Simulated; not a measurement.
# V_F-V_Mg in MgF2 (P4_2/mnm), charge −1, part 2 of 2

One charge state (−1) of a complex in MgF2 (P4_2/mnm), run in a cell of 72 host atoms with 1 F and 1 Mg taken out.

Plane-wave PAW DFT, PBEsol; relaxation and single points of a defect supercell at fixed charge in a uniform background.

So far: The starting structure; Relaxation, PBEsol.

### 3. Levels and charges at this geometry

Level of this step: plane-wave PAW DFT, PBEsol; single point of a charged defect supercell on the structure relaxed with PBEsol; PAW set soft_1.

The relaxed structure is kept and the sampling changed to a 2×2×2 shifted mesh. This run also reports how far each state near the gap is spread.

The sampling is now a 2×2×2 shifted mesh.

The input, qm1.point/input.yaml:

```yaml
crystal:
  checkpoint: "../qm1.relax.run"
  host: checkpoint
total_charge: -1
basis:
  ecutwfc: 420
  xc_grid: 2
hamiltonian:
  xc: pbesol
  pseudopotentials: { kind: paw, paw: { folder: soft_1 }, xc_functional: pbe }
kpoints:
  mp_grid: { grid: [2, 2, 2], shift: [0.5, 0.5, 0.5] }
scf:
  occupations: { method: fermi_dirac, width: 0.01 }
  max_iter: 60
output:
  forces: true
  eigenvalues: true
  charged_corrections:
    epsilon: [2.03, 2.03, 2.06]
    static_epsilon: [5.73, 5.73, 4.84]
    defect_position: [0.325866, 0.674134, 0.5]
  eigenstates: { localisation: true }
  populations: true
  band_densities: [{ bands: [v1, v1] }, { bands: [c1, c1] }]
  write_density: true
  write_potential: true
  volumetric_format: npy
checkpoint:
  read: "../qm1.relax.run"
  write: "../qm1.point.run"
  compress: false
  write_wavefunctions: false
  write_every: 100000
```

Launch:

```
$ dft run input.yaml --threads 8 --pin off --max-ram 15073MiB --backend cpu --events-out ev --progress --plain --runs-dir out
```

Numbers of over 12 decimals in the logs are rounded to 6 here.

The log of the run:

```text
[...]
crystal.checkpoint: the structure is that of <dir>, a `relax` run, at its step 5: its result, under pbesol at a charge of -1 e; 70 atoms read, 0 with a starting moment; crystal.structure_sha256 for this input is
[...]
Crystal: 70 atoms, lattice volume = 791.292 Å³
Basis set: ecut = 420 eV, 15483 PW (Γ), exchange–correlation on 128×128×128 points (8 copies of the dense FFT grid, shifted against one another)
Bands: 350, of which v1, the nominal top of the filled ones, is band 280 counted from 1 (279 counted from 0)
Symmetry: 1 space group operations
[...]
k-points: 4 of 8 (time reversal used)
[...]
SCF iter   3: F=-81705.352006 eV  HF=-81705.352006 eV  |F-HF|=4.66e-9  |Δ(HF+E_count)|=   5.14e-7  Δρ=2.60e-6  dr2=2.55e-8  ethr=1.79e-11  ⟨swp⟩=12.8  Hψ=9874  notcnv=0
SCF 1 converged in 3 iterations: F = -81705.352006 eV  dr2 = 2.55e-8
[...]
SCF converged after 3 iterations
Free energy (F): -81705.352006 eV
[...]
Internal energy: -81705.352006 eV  (E = F + TS)
E sigma→0 (E₀):  -81705.352006 eV
Fermi energy:    5.769995 eV
[...]
--- Forces (eV/Å), atoms counted from 1 ---
  atom   1  Mg    -0.00009974     0.00012457     0.00095345
  atom   2  Mg     0.00003295     0.00086323    -0.00013579
  [... 16 atoms left out ...]
  atom  19  Mg     0.00151210    -0.00483235    -0.00083011
  [... 2 atoms left out ...]
  atom  22  F      0.00116126    -0.00100136    -0.00100180
  [... 3 atoms left out ...]
  atom  26  F     -0.00055005     0.00300570    -0.00294015
  atom  27  F     -0.00102636     0.00064240     0.00126107
  atom  28  F     -0.00551178     0.00545121     0.00105151
  atom  29  Mg     0.00153434    -0.00038350    -0.00071997
  [... 1 atom left out ...]
  atom  31  F      0.00048320    -0.00019544    -0.00112706
  [... 1 atom left out ...]
  atom  33  F     -0.00190507    -0.00104595     0.00129105
  [... 26 atoms left out ...]
  atom  60  Mg     0.00101782    -0.00184591    -0.00336656
  [... 5 atoms left out ...]
  atom  66  Mg    -0.00032578     0.00137635     0.00342381
  [... 4 atoms left out ...]
  max |Σ_I F_I| component: 3.98e-5 eV/Å
[...]
F Makov-Payne    = n/a  (the rows are of the electrons' constant alone; dft place-levels tells what screens the charge)
[...]
--- Band table (eV) ---
[...]
[... further k-points left out ...]
--- Löwdin populations: 70 sites ---
  site symbol       q [e]
     0     Mg      8.3471
     1     Mg      8.3458
  [... 16 atoms left out ...]
    18     Mg      8.3415
  [... 2 atoms left out ...]
    21      F      7.7770
  [... 3 atoms left out ...]
    25      F      7.7942
    26      F      7.7943
    27      F      7.7834
    28     Mg      8.3415
  [... 1 atom left out ...]
    30      F      7.7943
  [... 1 atom left out ...]
    32      F      7.7942
  [... 26 atoms left out ...]
    59     Mg      8.3286
  [... 5 atoms left out ...]
    65     Mg      8.3286
  [... 4 atoms left out ...]
  spilling = 0.004393 (of n_electrons = 560.000000)
--- Band densities, each state counted as filled ---
  window                                       electrons  max residual (eV)  cut levels
  bands: [v1, v1]                               2.000000             1.0e-9           0
  bands: [c1, c1]                               2.000000             6.8e-5           0
```

It took 37 s on 8 threads of Arm Neoverse V2, shared host; peak memory 5 GiB; 4.8 min of CPU time.

Under PBEsol at a 2×2×2 shifted mesh the largest force component on this structure is 0.01 eV/Å.

From eigenstates.tsv, first k-point; energies on the run's zero. The participation number counts the atoms that a state is spread over, of 70; bands count from 0.

| spin | band | energy (eV) | occupation | participation | largest share on | share |
| --- | --- | --- | --- | --- | --- | --- |
| both | 274 | 2.344 | 2.00 | 5.5 | F27 | 0.22 |
| both | 275 | 2.393 | 2.00 | 5.3 | F33 | 0.22 |
| both | 276 | 2.407 | 2.00 | 5.8 | F31 | 0.22 |
| both | 277 | 2.515 | 2.00 | 5.3 | F28 | 0.35 |
| both | 278 | 2.565 | 2.00 | 5.9 | F33 | 0.21 |
| both | 279 | 2.618 | 2.00 | 5.5 | F28 | 0.32 |
| both | 280 | 8.923 | 0.00 | 24.4 | Mg60 | 0.11 |
| both | 281 | 9.866 | 0.00 | 41.1 | Mg60 | 0.07 |
| both | 282 | 10.530 | 0.00 | 53.5 | F15 | 0.03 |
| both | 283 | 10.630 | 0.00 | 56.7 | F46 | 0.03 |
| both | 284 | 11.098 | 0.00 | 48.4 | F38 | 0.04 |

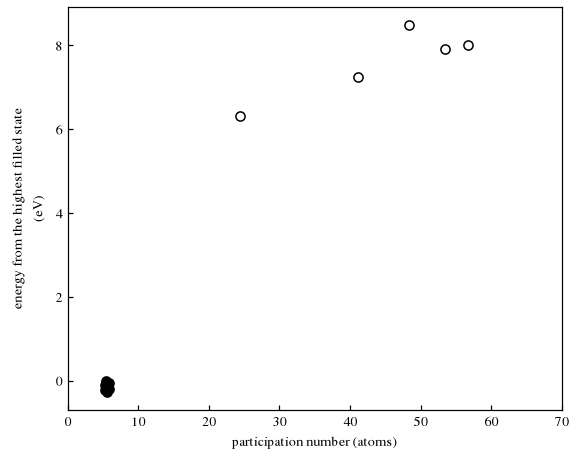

States next to the filling edge at the first k-point: energy against spread. Filled marks are occupied, open marks empty.

Under PBEsol at the first k-point of a 2×2×2 shifted mesh, the highest filled state is spread over 5 of 70 atoms, and the lowest empty one, 6.30 eV above it, is spread over 24 of 70 atoms.

Valence electrons by atom (Löwdin), nearest atoms first, with the excess over far atoms of the same element, which can also hold differences between inequivalent host sites (the log counts sites from 0):

| atom | distance from the centre (Å) | electrons | excess |
| --- | --- | --- | --- |
| F27 | 2.38 | 7.794 | 0.016 |
| F26 | 2.38 | 7.794 | 0.016 |
| F33 | 2.38 | 7.794 | 0.016 |
| F31 | 2.39 | 7.794 | 0.016 |
| Mg60 | 2.90 | 8.329 | -0.018 |
| Mg66 | 2.90 | 8.329 | -0.018 |
| F28 | 3.07 | 7.783 | 0.005 |
| Mg19 | 3.15 | 8.342 | -0.005 |

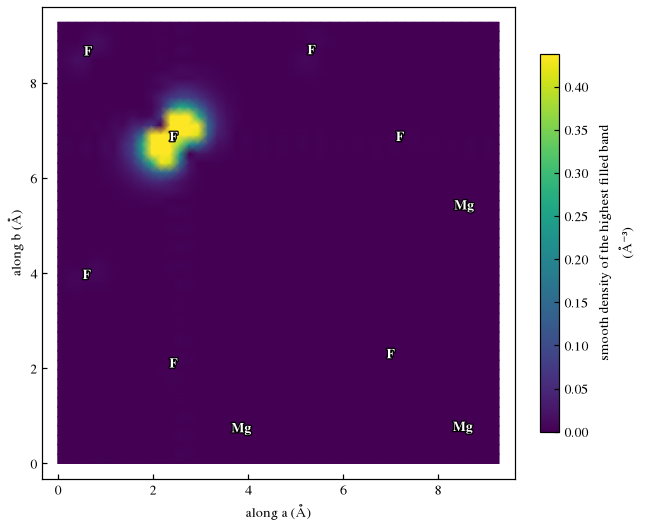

Smooth density of the highest filled band in the ab plane at fractional z = 0.500, through the centre, with atoms of Mg and F within 0.45 Å of it.

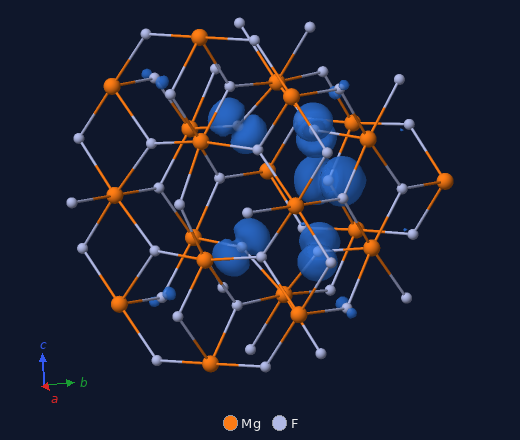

Surface of smooth density of the highest filled band = 0.045 Å⁻³, which holds about 70 % of the integral of its size. Atoms within 5.5 Å of the centre are drawn.

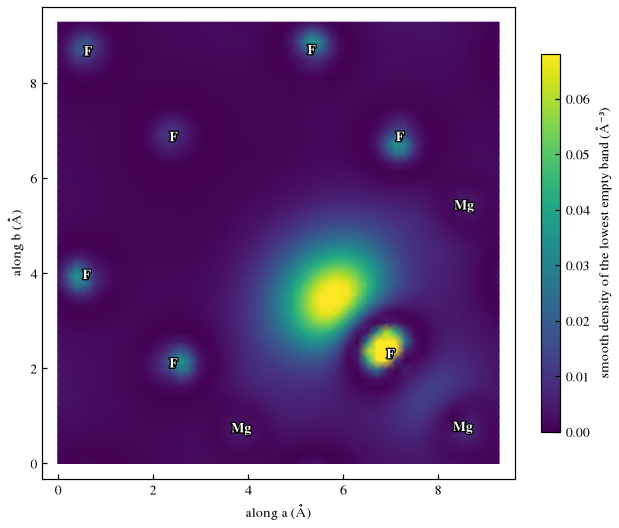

Smooth density of the lowest empty band in the ab plane at fractional z = 0.500, through the centre, with atoms of Mg and F within 0.45 Å of it.

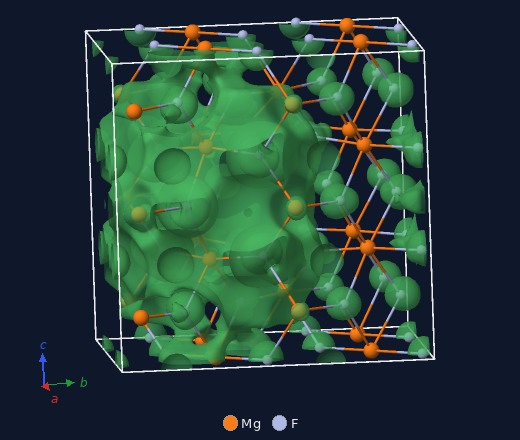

Surface of smooth density of the lowest empty band = 0.0022 Å⁻³, which holds about 70 % of the integral of its size.

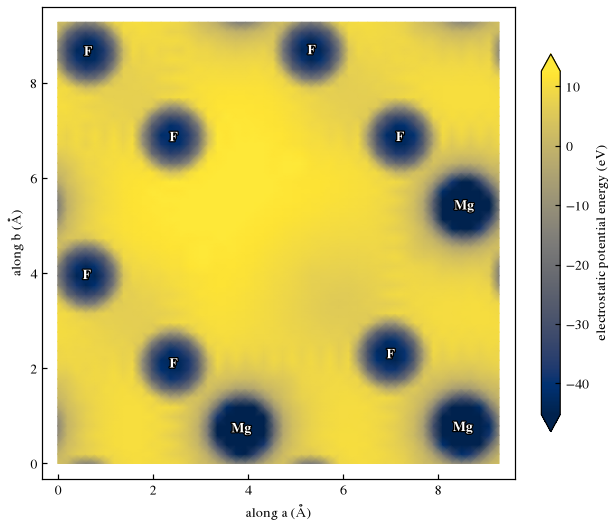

Electrostatic potential energy in the ab plane at fractional z = 0.500, through the centre, with atoms of Mg and F within 0.45 Å of it. With pseudopotentials it is smooth inside the atoms' cores, unlike the true potential.

From the caveats of place-levels on the PBEsol run of this state at a 2×2×2 shifted mesh, each cut to its opening words:

- charge −1: it parts from the run at its places by a charge that spreads by about 2.6 Å along one vector (1.6 Å or more is wide), by its potential at epsilon [2.03, 2.03, [...]
- charge −1: the far atoms show a dipole or second moment of the defect's charge, for which the correction takes or leaves out 0.214 eV: further moments aren't read, and [...]
- charge −1: its displacements don't fall off away from the defect: farther atoms stand 0.036 Å off the host's places

### 4. Outcome

```yaml
charge: −1
total_moment: none, the run has no spin polarisation
energy_gained_in_the_first_finished_relaxation_of_this_state_as_set_up: 2.44 eV, from the randomly displaced start
largest_displacement_from_the_ideal_sites: 0.23 Å
atoms_nearest_to_the_centre: F 2.38, F 2.38, F 2.38, F 2.39, Mg 2.90, Mg 2.90 Å
highest_filled_state_at_the_first_k_point: spread over 5 of 70 atoms
lowest_empty_state_at_the_first_k_point: 6.30 eV above it, spread over 24 of 70 atoms
```

At charge −1 the cell relaxes by 2.44 eV from its start (a figure that depends in part on that start) in its first finished relaxation; after the last one (PBEsol) atoms stand up to 0.23 Å from the ideal sites; at the first k-point the highest filled state is spread over 5 of 70 atoms and the lowest empty one lies 6.30 eV above it. place-levels (PBEsol) holds charge −1 at 0 μB (lowest) and 2 μB (5.71 eV over the lowest), and puts (0/−1) at 1.00 eV and (−1/−2) at 7.13 eV above the valence top, with a gap of 6.89 eV. The energy fell by 2.445 eV from the randomly displaced start; against the sites as typed, F27 ends farthest off, by 0.23 Å, once the mean shift is taken out. Against a neutral run at the same places, place-levels reads the difference in charge as wide (2.61 Å where it is widest against the cell, wide from 1.59 Å); the carrier so read can be that of either run. What this leaves open: PBEsol makes the gap too small and tends to spread out bound carriers.

[Logs are printed without paths, hosts, clocks, repeated set-up lines and the standing remarks that a program may print on its own settings, such as how far it seeks lower states.]

[Hosts, paths, dates, database ids (printed as entryN), source tags and the programs' standing remarks are cut or masked in the printed files.]

[A defect's name tells the site on which it was built; relaxed atoms can leave that site.]

[For some hosts the program warned that the k-mesh of the response run may be too coarse for force constants and the static dielectric constant; such warnings are not shown here.]
